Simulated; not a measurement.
Run report: ZnS, geometry relaxation

- system: ZnS (F-43m, 2 atoms in the cell)
- method: DFT, PBE, plane waves, PAW, no spin polarisation

The structure derives from a Materials Project entry.

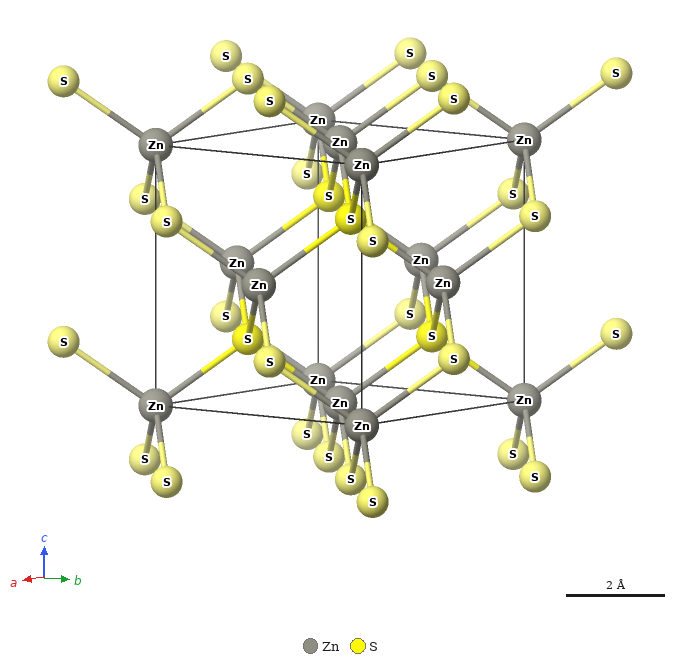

*The input geometry (ball-and-stick view of the cell 4 times as large as that of the calculation, set on its symmetry axes, seen at an oblique angle; neighbours outside the cell are drawn fainter).*

Near neighbours in the crystal (not all of them lie inside the picture): Zn has 4 S at 2.33 Å; S has 4 Zn at 2.33 Å.

## Input
```yaml
crystal:
  lattice:
    - [0.0, 2.6936828773, 2.6936828773]
    - [2.6936828773, 0.0, 2.6936828773]
    - [2.6936828773, 2.6936828773, 0.0]
  atoms:
    - { symbol: Zn, position: [0.0, 0.0, 0.0] }
    - { symbol: S, position: [0.25, 0.25, 0.25] }
basis:
  ecutwfc: 420
kpoints:
  mp_grid: { grid: [5, 5, 5] }
hamiltonian:
  xc: pbe
scf:
  occupations: { method: fermi_dirac, width: 0.15 }
  lower_state_search: "off"
output:
  forces: true
  eigenvalues: true
  stress: true
relax:
  adjacent_minimum: "off"
  f_tol: 0.005
  max_steps: 80
  cell: { stress_tol: 0.05 }
```

Run on 8 threads of Arm Neoverse V1, 24 GiB of memory available, shared host.

Launch command:
```bash
dft run input.yaml --threads 8 --pin off --max-ram 16384MiB --backend cpu --events-out ev --progress --plain --runs-dir out
```

## Output
```
The last accepted step is kept in [file] (removed where the run ends without a failure and the disk answers)
Engine: dft, aarch64-unknown-linux-gnu
Pseudopotentials: kind: paw
Pseudopotential: Zn, paw, valence charge 12, recommended cutoff 420 eV (normal), Zn.paw
Pseudopotential: S, paw, valence charge 6, recommended cutoff 420 eV (normal), S.paw
Functional definition: PBE
  parameter kappa = 0.804
  parameter beta = 0.06672455060314922
  exchange = pbe_x(kappa = kappa, mu = beta*pi^2/3)
  correlation = pbe_c(beta = beta)
Crystal: 2 atoms, lattice volume = 39.090 Å³
Basis set: ecut = 420 eV, 749 PW (Γ), exchange–correlation on 54×54×54 points (8 copies of the dense FFT grid, shifted against one another)
Bands: 13, of which v1, the nominal top of the filled ones, is band 9 counted from 1 (8 counted from 0)
Symmetry: 24 space group operations
Space group: F-43m (ITA 216), of the structure as read, at distance tolerance 3.4e-5 Å
k-points: 10 of 125 (time reversal used)
Non-local potential: Zn, projectors of the file, l = 0: 2, l = 1: 2, l = 2: 3, l = 3: 1
Non-local potential: S, projectors of the file, l = 0: 2, l = 1: 2, l = 2: 2
PAW form: soft (Blöchl's): semilocal exchange-correlation on the pseudo side does not see the compensation charge
PAW one-centre angular grid: Zn, 590 points (default); XC on 64 Gauss nodes
PAW one-centre angular grid: S, 110 points (default); XC on 64 Gauss nodes
Initial density: superposition of atomic densities (neutral atoms: chi_scale 0, normalization atom), corrected by the library's trained network
Initial wavefunctions: pseudopotential atomic-orbital guess
Functional: x = pbe(κ = 0.804, μ = 0.2195149727645171), c = pbe(β = 0.06672455060314922)
SCF iter   1: F=—  HF=-4222.713738 eV  |F-HF|=—  |Δ(HF+E_count)|=         —  Δρ=3.73e-4  dr2=2.87e-5  ethr=1.77e-3  ⟨swp⟩=5.1  Hψ=758  notcnv=0
preconditioner: auto → none  [insulator: Δε(μ)=2.142 eV  Ē_g=12.256 eV  σ=0.150 eV  W_gap=1.00  n_scr=14 (ndim 8)  ℏωp=25.2 eV  f_vac=0.025  D(μ)=0.00/eV (n_scr^D=0)  ε∞_Penn≈5.2]
SCF iter   2: F=—  HF=-4222.714040 eV  |F-HF|=—  |Δ(HF+E_count)|=   3.01e-4  Δρ=4.71e-4  dr2=4.22e-5  ethr=1.60e-7  ⟨swp⟩=2.8  Hψ=341  notcnv=0
SCF iter   3: F=—  HF=-4222.714049 eV  |F-HF|=—  |Δ(HF+E_count)|=   9.73e-6  Δρ=1.44e-4  dr2=5.01e-6  ethr=1.60e-7  ⟨swp⟩=2.2  Hψ=205  notcnv=0
SCF iter   4: F=—  HF=-4222.714074 eV  |F-HF|=—  |Δ(HF+E_count)|=   2.45e-5  Δρ=5.66e-5  dr2=1.76e-6  ethr=2.78e-8  ⟨swp⟩=2.0  Hψ=220  notcnv=0
iter 5 did not close the SCF: its close was put off for the readings that it lacked (scf_convergence_deferred on its scf_iter line)
SCF iter   5: F=-4222.714074 eV  HF=-4222.714073 eV  |F-HF|=4.49e-7  |Δ(HF+E_count)|=   4.38e-7  Δρ=1.35e-5  dr2=2.21e-8  ethr=9.78e-9  ⟨swp⟩=2.0  Hψ=190  notcnv=0
SCF iter   6: F=-4222.714074 eV  HF=-4222.714074 eV  |F-HF|=4.34e-8  |Δ(HF+E_count)|=   4.16e-7  Δρ=6.96e-6  dr2=7.56e-9  ethr=1.23e-10  ⟨swp⟩=2.0  Hψ=468  notcnv=0
SCF 1 converged in 6 iterations: F = -4222.714074 eV  dr2 = 7.56e-9
  greatest PAW one-centre occupation: 0.983 electrons in one spin orbital (limit 2), on the Zn atom at site 0 (counted from 0), in its partial waves of l = 2
relax step   1: F+E_penalty+E_count = -4222.71407388 eV  Δ(F+E_penalty+E_count) = +0.000e0 eV  max|allowed force component| = 2.220e-16 eV/Å  Δτ_max = 0.0000 Å  P = +2.400 GPa  Ω = 39.090 Å³  (6 SCF iters, dr2 threshold 1.00e-7 eV, accepted)
Crystal: 2 atoms, lattice volume = 39.802 Å³
Initial density: handed on by an earlier stage of this run
Initial wavefunctions: those handed on with the density
iter 1 solved again at ethr=1.50e-6 eV; its pass at ethr=3.10e-3 eV (dr2=2.70e-4 eV) is discarded
SCF iter   1: F=—  HF=-4222.721321 eV  |F-HF|=—  |Δ(HF+E_count)|=         —  Δρ=8.27e-4  dr2=2.54e-4  ethr=1.50e-6  ⟨swp⟩=2.0  Hψ=930  notcnv=0
preconditioner: auto → none  [insulator: Δε(μ)=2.067 eV  Ē_g=12.169 eV  σ=0.150 eV  W_gap=1.00  n_scr=14 (ndim 8)  ℏωp=25.0 eV  f_vac=0.030  D(μ)=0.00/eV (n_scr^D=0)  ε∞_Penn≈5.2]
SCF iter   2: F=—  HF=-4222.721284 eV  |F-HF|=—  |Δ(HF+E_count)|=   3.73e-5  Δρ=2.86e-4  dr2=3.50e-5  ethr=1.41e-6  ⟨swp⟩=3.0  Hψ=220  notcnv=0
SCF iter   3: F=—  HF=-4222.721300 eV  |F-HF|=—  |Δ(HF+E_count)|=   1.60e-5  Δρ=2.78e-4  dr2=1.66e-5  ethr=1.95e-7  ⟨swp⟩=2.0  Hψ=210  notcnv=0
SCF iter   4: F=—  HF=-4222.721297 eV  |F-HF|=—  |Δ(HF+E_count)|=   2.56e-6  Δρ=3.13e-5  dr2=3.39e-7  ethr=9.19e-8  ⟨swp⟩=2.0  Hψ=207  notcnv=0
SCF iter   5: F=-4222.721297 eV  HF=-4222.721297 eV  |F-HF|=2.72e-8  |Δ(HF+E_count)|=   2.61e-8  Δρ=1.29e-5  dr2=3.87e-8  ethr=1.11e-9  ⟨swp⟩=5.2  Hψ=660  notcnv=0
SCF 2 converged in 5 iterations: F = -4222.721297 eV  dr2 = 3.87e-8
relax step   2: F+E_penalty+E_count = -4222.72129730 eV  Δ(F+E_penalty+E_count) = -7.223e-3 eV  max|allowed force component| = 5.320e-17 eV/Å  Δτ_max = 0.0000 Å  P = +1.012 GPa  Ω = 39.802 Å³  energy of the carried Pulay correction = -3.050e-4 eV  (5 SCF iters, dr2 threshold 2.00e-7 eV, accepted)
Crystal: 2 atoms, lattice volume = 40.338 Å³
iter 1 solved again at ethr=1.07e-6 eV; its pass at ethr=3.10e-3 eV (dr2=1.93e-4 eV) is discarded
SCF iter   1: F=—  HF=-4222.722836 eV  |F-HF|=—  |Δ(HF+E_count)|=         —  Δρ=5.79e-4  dr2=1.30e-4  ethr=1.07e-6  ⟨swp⟩=2.0  Hψ=874  notcnv=0
preconditioner: auto → none  [insulator: Δε(μ)=2.010 eV  Ē_g=12.105 eV  σ=0.150 eV  W_gap=1.00  n_scr=14 (ndim 8)  ℏωp=24.8 eV  f_vac=0.031  D(μ)=0.00/eV (n_scr^D=0)  ε∞_Penn≈5.2]
SCF iter   2: F=—  HF=-4222.722832 eV  |F-HF|=—  |Δ(HF+E_count)|=   4.40e-6  Δρ=2.11e-4  dr2=1.82e-5  ethr=7.21e-7  ⟨swp⟩=2.6  Hψ=202  notcnv=0
SCF iter   3: F=—  HF=-4222.722835 eV  |F-HF|=—  |Δ(HF+E_count)|=   3.12e-6  Δρ=1.93e-4  dr2=8.56e-6  ethr=1.01e-7  ⟨swp⟩=2.0  Hψ=210  notcnv=0
SCF iter   4: F=—  HF=-4222.722833 eV  |F-HF|=—  |Δ(HF+E_count)|=   1.39e-6  Δρ=2.57e-5  dr2=2.00e-7  ethr=1.11e-9  ⟨swp⟩=4.2  Hψ=636  notcnv=0
SCF iter   5: F=-4222.722833 eV  HF=-4222.722833 eV  |F-HF|=1.70e-8  |Δ(HF+E_count)|=   4.74e-8  Δρ=9.27e-6  dr2=2.07e-8  ethr=1.11e-9  ⟨swp⟩=5.3  Hψ=674  notcnv=0
SCF 3 converged in 5 iterations: F = -4222.722833 eV  dr2 = 2.07e-8
  greatest PAW one-centre occupation: 0.984 electrons in one spin orbital (limit 2), on the Zn atom at site 0 (counted from 0), in its partial waves of l = 2
relax step   3: F+E_penalty+E_count = -4222.72283344 eV  Δ(F+E_penalty+E_count) = -1.536e-3 eV  max|allowed force component| = 8.095e-17 eV/Å  Δτ_max = 0.0000 Å  P = +0.053 GPa  Ω = 40.338 Å³  energy of the carried Pulay correction = -5.310e-4 eV  (5 SCF iters, dr2 threshold 2.00e-7 eV, accepted)
Crystal: 2 atoms, lattice volume = 40.367 Å³
iter 1 solved again at ethr=3.22e-9 eV; its pass at ethr=3.10e-3 eV (dr2=5.79e-7 eV) is discarded
SCF iter   1: F=—  HF=-4222.722814 eV  |F-HF|=—  |Δ(HF+E_count)|=         —  Δρ=3.28e-5  dr2=3.96e-7  ethr=3.22e-9  ⟨swp⟩=2.0  Hψ=860  notcnv=0
preconditioner: auto → none  [insulator: Δε(μ)=2.007 eV  Ē_g=12.100 eV  σ=0.150 eV  W_gap=1.00  n_scr=14 (ndim 8)  ℏωp=24.8 eV  f_vac=0.030  D(μ)=0.00/eV (n_scr^D=0)  ε∞_Penn≈5.2]
SCF iter   2: F=—  HF=-4222.722826 eV  |F-HF|=—  |Δ(HF+E_count)|=   1.15e-5  Δρ=1.28e-5  dr2=5.91e-8  ethr=2.20e-9  ⟨swp⟩=2.5  Hψ=190  notcnv=0
SCF iter   3: F=—  HF=-4222.722826 eV  |F-HF|=—  |Δ(HF+E_count)|=   4.33e-8  Δρ=1.19e-5  dr2=3.54e-8  ethr=3.29e-10  ⟨swp⟩=2.0  Hψ=212  notcnv=0
SCF iter   4: F=-4222.722826 eV  HF=-4222.722826 eV  |F-HF|=1.54e-9  |Δ(HF+E_count)|=   3.92e-9  Δρ=1.89e-6  dr2=9.27e-10  ethr=3.90e-11  ⟨swp⟩=3.2  Hψ=557  notcnv=0
SCF 4 converged in 4 iterations: F = -4222.722826 eV  dr2 = 9.27e-10
relax step   4: F+E_penalty+E_count = -4222.72282600 eV  Δ(F+E_penalty+E_count) = +7.437e-6 eV  max|allowed force component| = 7.517e-17 eV/Å  Δτ_max = 0.0000 Å  P = +0.001 GPa  Ω = 40.367 Å³  energy of the carried Pulay correction = -5.436e-4 eV  (4 SCF iters, dr2 threshold 7.01e-9 eV, accepted)
Initial wavefunctions: pseudopotential atomic-orbital guess (no wavefunctions were taken with the density)
iter 1 solved again at ethr=2.07e-7 eV; its pass at ethr=3.10e-3 eV (dr2=3.73e-5 eV) is discarded
SCF iter   1: F=—  HF=-4222.722597 eV  |F-HF|=—  |Δ(HF+E_count)|=         —  Δρ=2.62e-4  dr2=8.43e-7  ethr=2.07e-7  ⟨swp⟩=2.9  Hψ=1127  notcnv=0
preconditioner: auto → none  [insulator: Δε(μ)=2.008 eV  Ē_g=12.101 eV  σ=0.150 eV  W_gap=1.00  n_scr=14 (ndim 8)  ℏωp=24.8 eV  f_vac=0.030  D(μ)=0.00/eV (n_scr^D=0)  ε∞_Penn≈5.2]
SCF iter   2: F=—  HF=-4222.723169 eV  |F-HF|=—  |Δ(HF+E_count)|=   5.72e-4  Δρ=1.43e-4  dr2=9.31e-7  ethr=4.68e-9  ⟨swp⟩=2.0  Hψ=218  notcnv=0
SCF iter   3: F=—  HF=-4222.723329 eV  |F-HF|=—  |Δ(HF+E_count)|=   1.59e-4  Δρ=5.23e-5  dr2=1.69e-7  ethr=4.68e-9  ⟨swp⟩=2.0  Hψ=213  notcnv=0
SCF iter   4: F=—  HF=-4222.723354 eV  |F-HF|=—  |Δ(HF+E_count)|=   2.50e-5  Δρ=8.97e-6  dr2=2.71e-9  ethr=9.37e-10  ⟨swp⟩=2.0  Hψ=210  notcnv=0
SCF iter   5: F=—  HF=-4222.723354 eV  |F-HF|=—  |Δ(HF+E_count)|=   7.53e-7  Δρ=9.32e-7  dr2=3.48e-10  ethr=1.50e-11  ⟨swp⟩=2.0  Hψ=218  notcnv=0
SCF iter   6: F=—  HF=-4222.723354 eV  |F-HF|=—  |Δ(HF+E_count)|=   2.28e-9  Δρ=4.44e-7  dr2=4.76e-11  ethr=1.93e-12  ⟨swp⟩=2.0  Hψ=156  notcnv=0
SCF iter   7: F=-4222.723354 eV  HF=-4222.723354 eV  |F-HF|=1.18e-11  |Δ(HF+E_count)|=   1.19e-9  Δρ=7.35e-8  dr2=2.37e-12  ethr=1.00e-12  ⟨swp⟩=5.9  Hψ=556  notcnv=0
SCF 5 converged in 7 iterations: F = -4222.723354 eV  dr2 = 2.37e-12
relax step   5: F+E_penalty+E_count = -4222.72335433 eV  Δ(F+E_penalty+E_count) = -5.283e-4 eV  max|allowed force component| = 8.095e-17 eV/Å  Δτ_max = 0.0000 Å  P = -0.000 GPa  Ω = 40.367 Å³  stress off target by 1.21e-4 GPa  SCF on the basis re-selected at this cell (its energy is not comparable with the rows above)  (7 SCF iters)
```

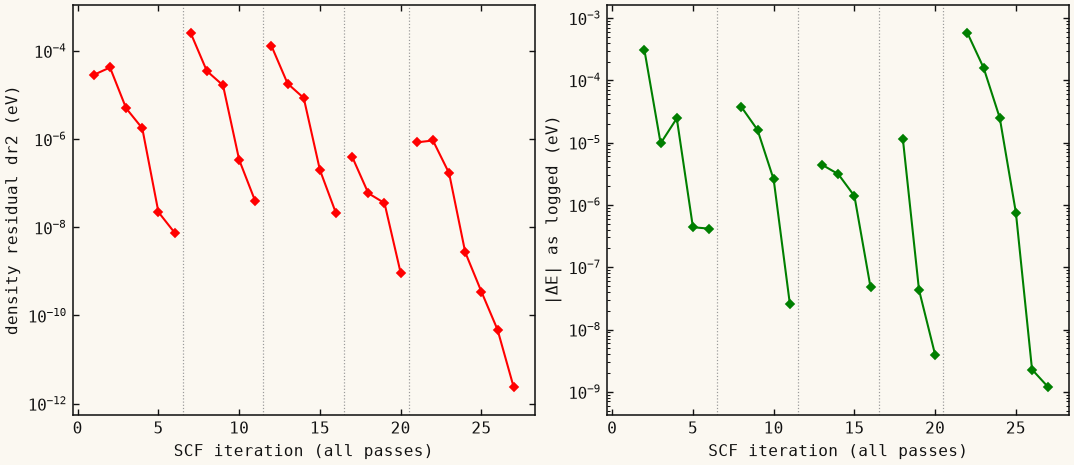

*Convergence of the self-consistent field: density residual dr2 and size of the energy change against the SCF iteration. The dotted lines part the SCF passes of the relaxation: geometry steps, rejected trials and re-solves on a re-selected basis.*

The 5 passes take 4 to 7 iterations each, 27 in all.

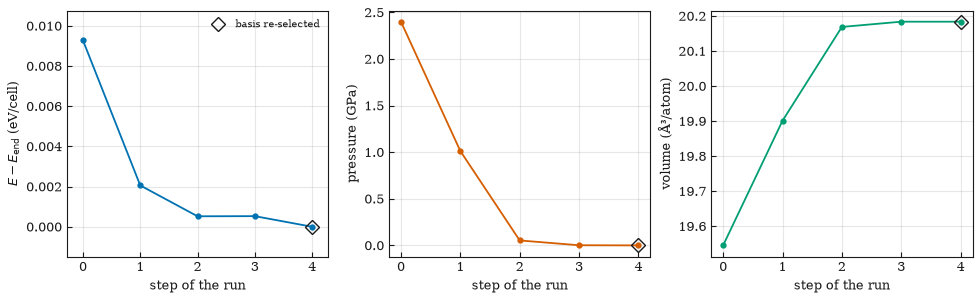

*Progress of the relaxation, step by step (the first geometry is step 0 here and step 1 in the log).*

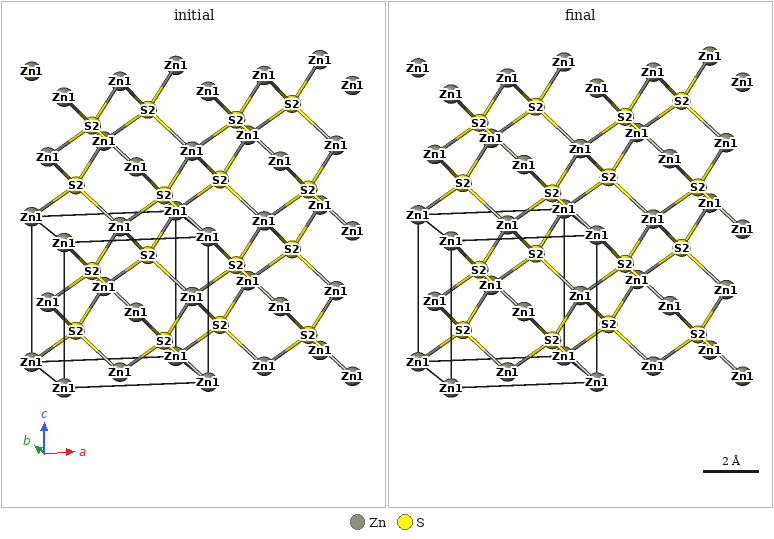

*Before (left) and after (right) the relaxation, at one scale (ball-and-stick view of the cell 4 times as large as that of the calculation, set on its symmetry axes, repeated 2 × 1 × 2, seen slightly off an axis).*

Over 3 geometry steps the energy falls by 8.8 meV per cell of the calculation. All forces vanish by symmetry, so only the cell relaxes. Pressure: 2.40 GPa at the start and 0.00 GPa at the end. No atom moves by more than 0.005 Å relative to the cell. The volume changes by +3.3 %, with a = b = c 5.387 → 5.445 Å (+1.1 %). Distances before and after: Zn1–S2 2.333 → 2.358 Å. The space group stays F-43m (No. 216). A last SCF at the same geometry on a re-selected plane-wave basis shifts the energy by −0.5 meV per cell of the calculation. (Atoms are counted from 1 in the order of the input.)

```
basis re-selected at this cell: Δ(F+E_penalty+E_count) = -5.283e-4 eV, ΔP = -0.002 GPa vs the last step (what re-selecting the basis moved, of the pressure what is left beyond the Pulay correction that the steps carried, after the strain that the cell walked since its last selection, with what the two solves' SCF thresholds leave and, on support functions, any second-order correction that the steps lacked; it is no measure of the basis error at this ecutwfc). This SCF's stress stands 1.21e-4 GPa from its target on what of the cell is left free (relax.cell.stress_tol is 5.00e-2 GPa) and its largest allowed force component is 8.10e-17 eV/Å (relax.f_tol is 5.00e-3 eV/Å): within both
SCF converged after 7 iterations
Free energy (F): -4222.723354 eV
Harris-Foulkes:  -4222.723354 eV  (|F-HF|=1.18e-11)
Internal energy: -4222.723240 eV  (E = F + TS)
E sigma→0 (E₀):  -4222.723297 eV
Entropy (-TS):   -0.000114 eV (-0.057 meV/atom)
Fermi energy:    6.629957 eV
--- Per-component energies (eV) ---
  E_band       = 1.237988
  E_kinetic    = 237.845546
  E_local      = -2055.951162  (includes V_loc(G=0)·N_el)
  E_nonlocal   = 642.936011
  E_hartree    = 859.204576
  E_xc         = -234.105722
  E_vxc        = -139.157845  (∫ρ·V_xc dr)
  E_paw        = -2428.804293  (= ΣΔE_a)
  E_vpaw       = -402.843319  (= ΣTr[D̂ρ^β])
  E_aug_tail   = -0.000362  (compensation charges beyond the density's cutoff)
  E_ewald      = -1243.847835
  E_smearing   = -0.000114  (= −TS)
  E_closure    = 0.000000  (closes the sum)
  Σ components = -4222.723354   (vs F -4222.723354, Δ=0.00e0)
--- Forces (eV/Å), atoms counted from 1 ---
  atom   1  Zn     0.00000000    -0.00000000    -0.00000000
  atom   2  S     -0.00000000     0.00000000     0.00000000
  max |Σ_I F_I| component: 1.85e-17 eV/Å
--- Stress (GPa, compression-positive) ---
       -0.000121      -0.000000      -0.000000
       -0.000000      -0.000121       0.000000
       -0.000000      -0.000000      -0.000121
  P = ⅓ Tr σ = -0.0001 GPa (-0.001 kbar)
--- Band table (eV; the first three rows and the last of 10) ---
  k-point 0: bands = ["-7.4849", "-0.7542", "-0.7542", "-0.7542", "-0.2818", "-0.2818", "5.5003", "5.5003", "5.5003", "7.5079", "11.8806", "11.8806", "11.8806"]
  k-point 1: bands = ["-7.2119", "-0.7321", "-0.7086", "-0.7086", "-0.2830", "-0.2830", "3.3885", "5.1798", "5.1798", "8.7866", "11.9836", "12.3750", "12.3750"]
  k-point 2: bands = ["-6.6973", "-0.6514", "-0.6514", "-0.4061", "-0.2610", "-0.2610", "0.9877", "4.7355", "4.7355", "8.8068", "12.4593", "12.4593", "13.8732"]
  k-point 9: bands = ["-6.3782", "-0.6296", "-0.5369", "-0.3810", "-0.2673", "-0.0543", "1.1770", "2.7829", "3.5376", "10.9436", "11.1208", "12.6843", "15.3062"]
--- Relaxed structure (4 steps of the walk, 4 accepted, 1 SCFs on fresh bases) ---
  F+E_penalty+E_count = -4222.72335433 eV   max|allowed force component| = 8.095e-17 eV/Å   (the final SCF, on the basis selected at the relaxed cell)
  cell:  # Å, volume = 40.3675 Å³
    - [5.014692544625161e-34, 2.7227051059750145, 2.7227051059750145]
    - [2.7227051059750145, -1.0674470836022017e-34, 2.7227051059750145]
    - [2.7227051059750145, 2.7227051059750145, 4.276867082954225e-33]
  atoms:
    - { symbol: Zn, position: [-5.090510128043141e-34, 1.992262559256094e-34, 1.1354034660134263e-33] }
    - { symbol: S, position: [0.25000000000000006, 0.25000000000000006, 0.25000000000000006] }
```

## Trajectory as extended XYZ (Å, eV, eV/Å), 5 frames, from step=1 to step=5
```
2
Lattice="0.0000 2.6937 2.6937 2.6937 0.0000 2.6937 2.6937 2.6937 0.0000" Properties=species:S:1:pos:R:3:forces:R:3 step=1 energy=-4222.71407 pressure_GPa=2.40
Zn    0.0000    0.0000    0.0000    0.0000   0.0000   0.0000
S     1.3468    1.3468    1.3468    0.0000   0.0000   0.0000
2
Lattice="0.0000 2.7099 2.7099 2.7099 0.0000 2.7099 2.7099 2.7099 0.0000" Properties=species:S:1:pos:R:3:forces:R:3 step=2 energy=-4222.72130 pressure_GPa=1.01
Zn    0.0000    0.0000    0.0000    0.0000   0.0000   0.0000
S     1.3550    1.3550    1.3550    0.0000   0.0000   0.0000
2
Lattice="0.0000 2.7220 2.7220 2.7220 0.0000 2.7220 2.7220 2.7220 0.0000" Properties=species:S:1:pos:R:3:forces:R:3 step=3 energy=-4222.72283 pressure_GPa=0.05
Zn    0.0000    0.0000    0.0000    0.0000   0.0000   0.0000
S     1.3610    1.3610    1.3610    0.0000   0.0000   0.0000
2
Lattice="0.0000 2.7227 2.7227 2.7227 0.0000 2.7227 2.7227 2.7227 0.0000" Properties=species:S:1:pos:R:3:forces:R:3 step=4 energy=-4222.72283 pressure_GPa=0.00
Zn    0.0000    0.0000    0.0000    0.0000   0.0000   0.0000
S     1.3614    1.3614    1.3614    0.0000   0.0000   0.0000
2
Lattice="0.0000 2.7227 2.7227 2.7227 0.0000 2.7227 2.7227 2.7227 0.0000" Properties=species:S:1:pos:R:3:forces:R:3 step=5 energy=-4222.72335 pressure_GPa=-0.00
Zn    0.0000    0.0000    0.0000    0.0000   0.0000   0.0000
S     1.3614    1.3614    1.3614    0.0000   0.0000   0.0000
```

## Key numbers

- outcome: converged
- space group (tolerance 0.01 Å): F-43m (216)
- electrons treated: 18
- free energy: −4222.7234 eV
- Fermi energy: 6.630 eV
- gap on the k-point mesh: 2.01 eV
- pressure: 0.00 GPa
- final volume: 40.37 Å³
- largest force (length of the vector) at the end: under 0.001 eV/Å
- final cell: a = 3.850 Å, b = 3.850 Å, c = 3.850 Å, α = 60.00°, β = 60.00°, γ = 60.00°
- wall time: 1.2 s (CPU time 5.9 s)
- peak memory: 0.33 GiB

## Notes

Settings chosen away from the usual ones: scf.lower_state_search set to off; kpoints.mp_grid.grid set to [5, 5, 5] (from [8, 8, 8]); scf.occupations.method set to fermi_dirac (from gaussian); scf.occupations.width set to 0.15 (from 0.02). These settings are looser than, or depart from, a standard set-up, so the numbers are not reference values for this system.
